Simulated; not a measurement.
# Atoms in ScOs₂

ScOs₂ in the hexagonal space group P6₃/mmc; a = 5.145 Å and c = 8.515 Å. This is the relaxed structure, by PBEsol.

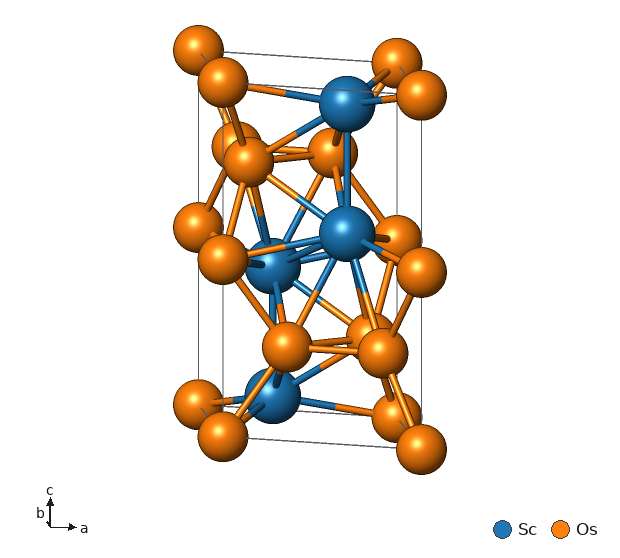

The frame is the conventional cell.

Each Sc has twelve Os and four Sc neighbours, 3.01–3.18 Å away. Around each Os lie six Os and six Sc, at the corners of a distorted icosahedron, 2.48–3.06 Å away.

With 4 formula units in a cell of 195.2 Å³ the density is 14.47 g/cm³.

The run (cell relaxation, PBEsol, ScOs2, 12 atoms, k-mesh 6×6×4, cutoff 420 eV) took 47 s on 4 threads of Arm Neoverse V2, shared host.
